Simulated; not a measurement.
# The vacancy V_K in KZnF3 (Pm-3m) at charge −1, part 2 of 2

Wanted: the geometry of V_K at charge −1 in KZnF3 (Pm-3m), and the states that it brings. We take a cell of 40 host atoms with 1 K taken out.

Plane-wave PAW DFT, PBEsol; relaxation and single points of a defect supercell at fixed charge in a uniform background.

So far: Set-up; Geometry, PBEsol.

## 3. Single point

Level of this step: plane-wave PAW DFT, PBEsol; single point of a charged defect supercell on the structure relaxed with PBEsol.

Defect states can disperse in a cell of this size, so the energy is taken again at a 2×2×2 shifted mesh, on the relaxed structure. This run also reports how far each state near the gap is spread.

The sampling is now a 2×2×2 shifted mesh.

The input, qm1.point/input.yaml:

```yaml
crystal:
  checkpoint: "../qm1.relax.run"
  host: checkpoint
total_charge: -1
basis:
  ecutwfc: 420
  xc_grid: 2
hamiltonian:
  xc: pbesol
kpoints:
  mp_grid: { grid: [2, 2, 2], shift: [0.5, 0.5, 0.5] }
scf:
  occupations: { method: fermi_dirac, width: 0.01 }
  max_iter: 60
output:
  forces: true
  eigenvalues: true
  charged_corrections:
    epsilon: 2.43
    static_epsilon: 9.94
    defect_position: [0.5, 0.5, 0.5]
  eigenstates: { localisation: true }
  populations: true
  band_densities: [{ bands: [v1, v1] }, { bands: [c1, c1] }]
  write_density: true
  write_potential: true
  volumetric_format: npy
checkpoint:
  read: "../qm1.relax.run"
  write: "../qm1.point.run"
  compress: false
  write_wavefunctions: false
  write_every: 100000
```

On the command line:

```sh
$ dft run input.yaml --threads 2 --pin off --max-ram 3768MiB --backend cpu --events-out ev --progress --plain --runs-dir out
```

Numbers of over 12 decimals in the logs are rounded to 6 here.

What it wrote:

```text
[...]
crystal.checkpoint: the structure is that of <dir>, a `relax` run, at its step 4: its result, under pbesol at a charge of -1 e; 39 atoms read, 0 with a starting moment; crystal.structure_sha256 for this input is
[...]
Crystal: 39 atoms, lattice volume = 532.195 Å³
Basis set: ecut = 420 eV, 10395 PW (Γ), exchange–correlation on 120×120×120 points (8 copies of the dense FFT grid, shifted against one another)
Bands: 203, of which v1, the nominal top of the filled ones, is band 164 counted from 1 (163 counted from 0)
Symmetry: 1 space group operations
[...]
k-points: 4 of 8 (time reversal used)
[...]
SCF iter   6: F=-56096.347706 eV  HF=-56096.347706 eV  |F-HF|=7.36e-9  |Δ(HF+E_count)|=   6.66e-7  Δρ=3.04e-6  dr2=8.39e-8  ethr=3.05e-11  ⟨swp⟩=12.5  Hψ=6091  notcnv=0
SCF 1 converged in 6 iterations: F = -56096.347706 eV  dr2 = 8.39e-8
[...]
WARN: The input density's exchange-correlation potential varies sharply where the density is thin. Do not read a vacuum level from v_tot or v_xc, or from such a field of the output density. [...]
SCF converged after 6 iterations
Free energy (F): -56096.347706 eV
[...]
Internal energy: -56096.347706 eV  (E = F + TS)
E sigma→0 (E₀):  -56096.347706 eV
Fermi energy:    5.653612 eV
[...]
--- Forces (eV/Å), atoms counted from 1 ---
  atom   1  K      0.00644052     0.00560662    -0.00366966
  atom   2  Zn     0.00190542     0.00494180    -0.00243950
  [... 7 atoms left out ...]
  atom  10  F      0.00666709     0.00193245     0.00276426
  [... 3 atoms left out ...]
  atom  14  F     -0.00540995     0.00071371     0.00104335
  [... 4 atoms left out ...]
  atom  19  F      0.00406259     0.00200615    -0.00273838
  atom  20  F      0.00582343    -0.00152069     0.00058346
  [... 9 atoms left out ...]
  atom  30  F      0.00111304    -0.00256525    -0.00788394
  [... 2 atoms left out ...]
  atom  33  F     -0.00572398     0.00170841    -0.00112222
  atom  34  F      0.00088975     0.00067368     0.00165790
  [... 2 atoms left out ...]
  atom  37  F     -0.00784218    -0.00082304    -0.00602527
  atom  38  F     -0.00468192    -0.00201179     0.00240255
  atom  39  F     -0.00386213    -0.00109259     0.00570125
  max |Σ_I F_I| component: 1.20e-5 eV/Å
--- Charged-cell corrections in eV (Makov–Payne, q = -1.000 e, ε = 2.430 of the electrons, 9.940 with the ions) ---
[...]
E_corr1          = +1.037362  (monopole, q²α_M/2εL)
  F Makov-Payne    = n/a  (the rows are of the electrons' constant alone; dft place-levels tells what screens the charge)
[...]
--- Band table (eV) ---
[...]
[... further k-points left out ...]
--- Löwdin populations: 39 sites ---
  site symbol       q [e]
     0      K      8.2030
     1     Zn     10.4535
  [... 7 atoms left out ...]
     9      F      7.7235
  [... 3 atoms left out ...]
    13      F      7.7234
  [... 4 atoms left out ...]
    18      F      7.7234
    19      F      7.7234
  [... 9 atoms left out ...]
    29      F      7.7234
  [... 2 atoms left out ...]
    32      F      7.7234
    33      F      7.7234
  [... 2 atoms left out ...]
    36      F      7.7234
    37      F      7.7234
    38      F      7.7234
  spilling = 0.004880 (of n_electrons = 328.000000)
--- Band densities, each state counted as filled ---
  window                                       electrons  max residual (eV)  cut levels
  bands: [v1, v1]                               2.000000             2.6e-9           4
  bands: [c1, c1]                               2.000000             5.7e-5           0
```

Run time: 57 s. Hardware: 2 threads of Arm Neoverse V2, shared host; peak memory 1.4 GiB.

In the SCF lines HF is the Harris–Foulkes energy and dr2 the Hartree energy of the density residual, in eV; the loop may stop once dr2 is under the threshold and the program's other checks hold. Hψ counts applications of the Hamiltonian.

Under PBEsol at a 2×2×2 shifted mesh the largest force component on this structure is 0.01 eV/Å.

From eigenstates.tsv, first k-point; energies on the run's zero. The participation number counts the atoms that a state is spread over, of 39; bands count from 0.

| spin | band | energy (eV) | occupation | participation | largest share on | share |
| --- | --- | --- | --- | --- | --- | --- |
| both | 158 | 2.403 | 2.00 | 22.5 | Zn32 | 0.07 |
| both | 159 | 3.165 | 2.00 | 26.2 | Zn22 | 0.06 |
| both | 160 | 3.167 | 2.00 | 25.9 | Zn22 | 0.07 |
| both | 161 | 3.179 | 2.00 | 17.3 | Zn17 | 0.09 |
| both | 162 | 3.199 | 2.00 | 18.8 | Zn36 | 0.09 |
| both | 163 | 3.200 | 2.00 | 18.8 | Zn2 | 0.09 |
| both | 164 | 8.100 | 0.00 | 31.0 | Zn36 | 0.05 |
| both | 165 | 9.713 | 0.00 | 21.3 | Zn17 | 0.09 |
| both | 166 | 9.715 | 0.00 | 21.7 | Zn7 | 0.11 |
| both | 167 | 9.734 | 0.00 | 19.8 | Zn36 | 0.12 |
| both | 168 | 10.808 | 0.00 | 20.8 | Zn2 | 0.11 |

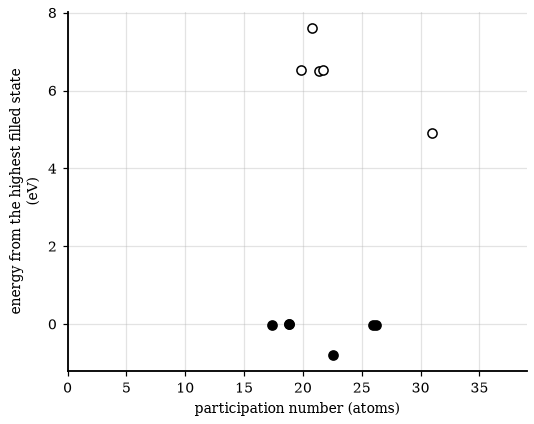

States next to the filling edge at the first k-point: energy against spread. Filled marks are occupied, open marks empty.

Under PBEsol at the first k-point of a 2×2×2 shifted mesh, the highest filled state is spread over 19 of 39 atoms, and the lowest empty one, 4.90 eV above it, is spread over 31 of 39 atoms.

Valence electrons by atom (Löwdin), nearest atoms first, with the excess over far atoms of the same element, which can also hold differences between inequivalent host sites (the log counts sites from 0):

```csv
atom,distance from the centre (Å),electrons,excess
F37,2.95,7.723,0.001
F30,2.96,7.723,0.001
F20,2.96,7.723,0.001
F14,2.96,7.723,0.001
F33,2.96,7.723,0.001
F39,2.96,7.723,0.001
F34,2.96,7.723,0.001
F38,2.96,7.723,0.001
```

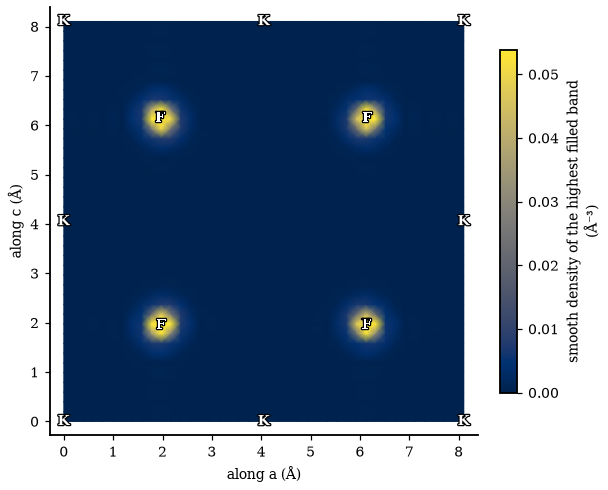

Smooth density of the highest filled band in the ac plane at fractional y = 0.500, through the centre, with atoms of K and F within 0.45 Å of it.

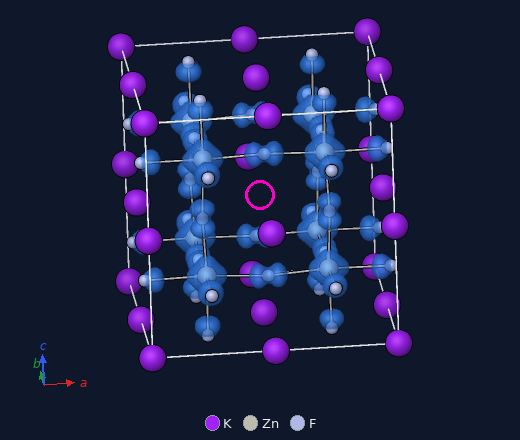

Surface of smooth density of the highest filled band = 0.024 Å⁻³, which holds about 70 % of the integral of its size. A ring marks the centre wherever it is empty.

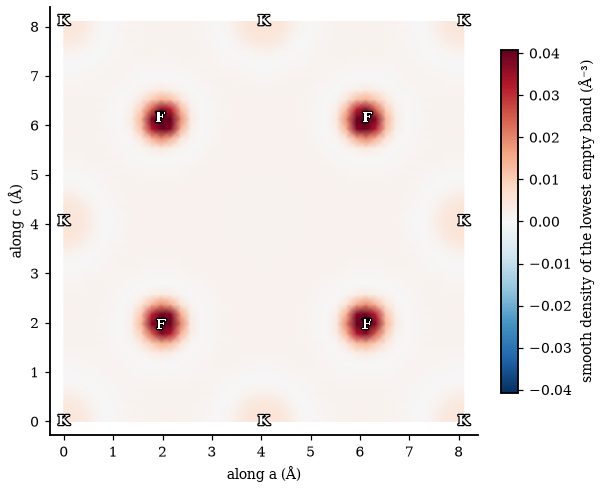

Smooth density of the lowest empty band in the ac plane at fractional y = 0.500, through the centre, with atoms of K and F within 0.45 Å of it.

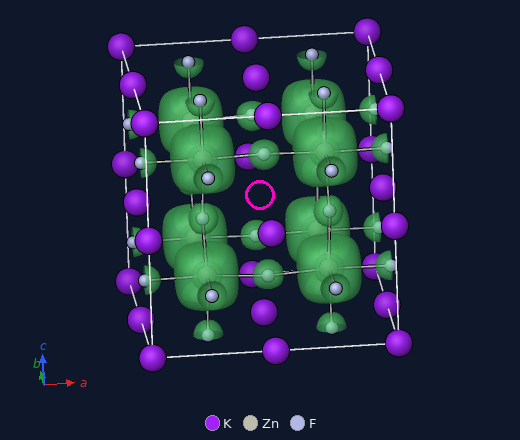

Surfaces of smooth density of the lowest empty band = ±0.0094 Å⁻³, which hold about 50 % of the integral of its size. The two colours are the two signs. A ring marks the centre wherever it is empty.

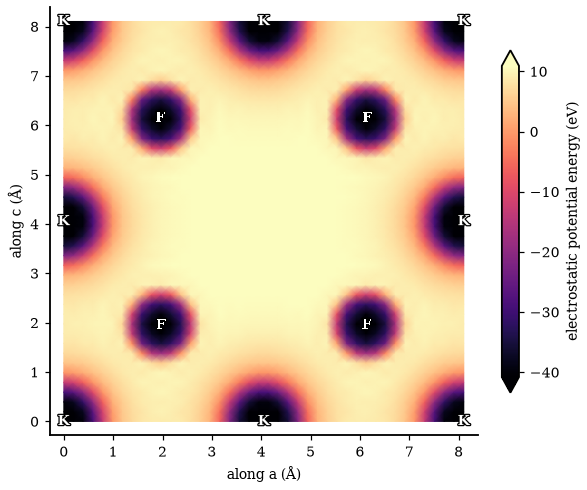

Electrostatic potential energy in the ac plane at fractional y = 0.500, through the centre, with atoms of K and F within 0.45 Å of it. With pseudopotentials it is smooth inside the atoms' cores, unlike the true potential.

## 4. One more run at this charge

The first relaxation is repeated from another random start, with a change in its input.

The input, qm1.try0/input.yaml:

```yaml
crystal:
  lattice:
    - [4.0519145, 0.0, 0.0]
    - [0.0, 4.0519145, 0.0]
    - [0.0, 0.0, 4.0519145]
  atoms:
    - { symbol: K, position: [0.0, 0.0, 0.0] }
    - { symbol: Zn, position: [0.5, 0.5, 0.5] }
    - { symbol: F, position: [0.0, 0.5, 0.5] }
    - { symbol: F, position: [0.5, 0.0, 0.5] }
    - { symbol: F, position: [0.5, 0.5, 0.0] }
  supercell: [2, 2, 2]
  defects: [{ vacancy: 35 }]
total_charge: -1
basis:
  ecutwfc: 420
  xc_grid: 2
hamiltonian:
  xc: pbesol
kpoints:
  mp_grid: { grid: [1, 1, 1] }
scf:
  occupations: { method: fixed }
  max_iter: 60
output:
  forces: true
  charged_corrections:
    epsilon: 2.43
    static_epsilon: 9.94
    defect_position: [0.5, 0.5, 0.5]
relax:
  f_tol: 0.1
  max_steps: 40
  random_displacement: { amplitude: 0.05, seed: 5115 }
```

What it wrote:

```text
[...]
Crystal: 39 atoms, lattice volume = 532.195 Å³
Basis set: ecut = 420 eV, 10395 PW (Γ), exchange–correlation on 120×120×120 points (8 copies of the dense FFT grid, shifted against one another)
Bands: 203, of which v1, the nominal top of the filled ones, is band 164 counted from 1 (163 counted from 0)
Symmetry: 1 space group operations
k-points: 1
[...]
SCF iter   1: F=—  HF=-56096.120393 eV  |F-HF|=—  |Δ(HF+E_count)|=         —  Δρ=2.31e-2  dr2=1.65e0  ethr=1.77e-3  ⟨swp⟩=4.0  Hψ=634  notcnv=0  defer=37
[...]
SCF iter   7: F=-56095.585116 eV  HF=-56095.585127 eV  |F-HF|=1.04e-5  |Δ(HF+E_count)|=   1.21e-5  Δρ=6.81e-5  dr2=1.91e-5  ethr=1.73e-8  ⟨swp⟩=4.0  Hψ=580  notcnv=0
SCF 1 converged in 7 iterations: F = -56095.585116 eV  dr2 = 1.91e-5
[...]
relax step   1: F+E_penalty+E_count = -56095.58511618 eV  Δ(F+E_penalty+E_count) = +0.000e0 eV  max|allowed force component| = 1.121e0 eV/Å  Δτ_max = 0.0000 Å  (7 SCF iters, dr2 threshold 1.00e-4 eV, accepted)
[...]
relax step   2: F+E_penalty+E_count = -56096.11038451 eV  Δ(F+E_penalty+E_count) = -5.253e-1 eV  max|allowed force component| = 8.115e-1 eV/Å  Δτ_max = 0.1677 Å  (7 SCF iters, dr2 threshold 7.85e-5 eV, accepted)
[...]
relax step   4: F+E_penalty+E_count = -56096.35644505 eV  Δ(F+E_penalty+E_count) = -2.890e-6 eV  max|allowed force component| = 2.443e-2 eV/Å  Δτ_max = 0.0000 Å  (5 SCF iters, accepted)
NSCF: frozen V_eff on 1 k-points
[...]
SCF converged after 5 iterations
Free energy (F): -56096.356445 eV
[...]
--- Band table (eV) ---
[...]
--- Relaxed structure (4 steps of the walk, 4 accepted, 0 SCFs on fresh bases) ---
  F+E_penalty+E_count = -56096.35644505 eV   max|allowed force component| = 2.443e-2 eV/Å
  atoms:
    - { symbol: K, position: [0.000679, 0.000762, 0.000817] }
    - { symbol: Zn, position: [0.253661, 0.253258, 0.253543] }
    - { symbol: F, position: [0.000960, 0.248205, 0.249787] }
    - { symbol: F, position: [0.251323, 0.000716, 0.249677] }
    - { symbol: F, position: [0.250165, 0.250136, 0.000690] }
    - { symbol: K, position: [0.001000, 0.000740, 0.500697] }
    - { symbol: Zn, position: [0.253765, 0.253349, 0.748214] }
    - { symbol: F, position: [0.001106, 0.248345, 0.751521] }
    - { symbol: F, position: [0.251475, 0.000510, 0.752466] }
    - { symbol: F, position: [0.242945, 0.241692, 0.500957] }
    - { symbol: K, position: [0.000845, 0.500528, 0.001067] }
    - { symbol: Zn, position: [0.253617, 0.747915, 0.253483] }
    - { symbol: F, position: [0.000919, 0.753077, 0.249756] }
    - { symbol: F, position: [0.241083, 0.500447, 0.243145] }
[...]
- { symbol: K, position: [0.000997, 0.500382, 0.500454] }
    - { symbol: Zn, position: [0.253758, 0.748049, 0.748139] }
[...]
- { symbol: K, position: [0.501455, 0.000575, 0.000631] }
    - { symbol: Zn, position: [0.748234, 0.253322, 0.253498] }
[...]
- { symbol: K, position: [0.500993, 0.000785, 0.501041] }
    - { symbol: Zn, position: [0.748428, 0.253457, 0.748080] }
[...]
- { symbol: K, position: [0.501321, 0.500855, 0.000521] }
    - { symbol: Zn, position: [0.748310, 0.747978, 0.253431] }
[...]
- { symbol: F, position: [0.752222, 0.751823, 0.000959] }
    - { symbol: Zn, position: [0.748488, 0.748037, 0.748034] }
    - { symbol: F, position: [0.501162, 0.757396, 0.759388] }
    - { symbol: F, position: [0.760750, 0.500734, 0.759203] }
    - { symbol: F, position: [0.759593, 0.758541, 0.500640] }
[key lines of the parts left out:]
Fermi energy:    3.507565 eV
```

The job ended after 18 s (2 threads; peak memory 0.65 GiB).

What was changed: loose forces. The energy moves by 0.4 meV alone, so this change doesn't matter here.

From the caveats of place-levels on the PBEsol run of this state at a 2×2×2 shifted mesh, each cut to its opening words:

- charge −1: how wide its charge is, is not read beside other atoms or cores, and a band state would take no correction
- charge −1: its alignment with the host at atomic sites is doubtful: the mean over the far sites moves by -0.2809 eV from their farther parts to their nearer, more than [...]

## 5. Outcome

| Item | Value |
| --- | --- |
| charge | −1 |
| total moment | none, the run has no spin polarisation |
| energy gained in the first finished relaxation of this state as set up | 0.68 eV, from the randomly displaced start |
| largest displacement from the ideal sites | 0.10 Å |
| atoms nearest to the centre | F 2.95, F 2.96, F 2.96, F 2.96, F 2.96, F 2.96, F 2.96, F 2.96, F 2.96, F 2.97, F 2.97, F 2.97 Å |
| correction by place-levels, image charge and alignment (PBEsol) | 0.69 eV |
| highest filled state at the first k-point | spread over 19 of 39 atoms |
| lowest empty state at the first k-point | 4.90 eV above it, spread over 31 of 39 atoms |

What this shows: At charge −1 the cell relaxes by 0.68 eV from its start (a figure that depends in part on that start) in its first finished relaxation; after the last one (PBEsol) atoms stand up to 0.10 Å from the ideal sites; at the first k-point the highest filled state is spread over 19 of 39 atoms and the lowest empty one lies 4.90 eV above it. place-levels (PBEsol) holds charge −1 at 0 μB, and puts (0/−1) at 0.00 eV (with band filling) above the valence top, with a gap of 3.71 eV. The energy fell by 0.678 eV from the randomly displaced start; against the sites as typed, F23 ends farthest off, by 0.10 Å, once the mean shift is taken out. Limits: the images are only 8.1 Å apart; PBEsol makes the gap too small and tends to spread out bound carriers.

[Logs are printed without paths, hosts, clocks, repeated set-up lines and the standing remarks that a program may print on its own settings, such as how far it seeks lower states.]

[Hosts, paths, dates, database ids (printed as entryN), source tags and the programs' standing remarks are cut or masked in the printed files.]

[A defect's name tells the site on which it was built; relaxed atoms can leave that site.]

[For some hosts the program warned that the k-mesh of the response run may be too coarse for force constants and the static dielectric constant; such warnings are not shown here.]
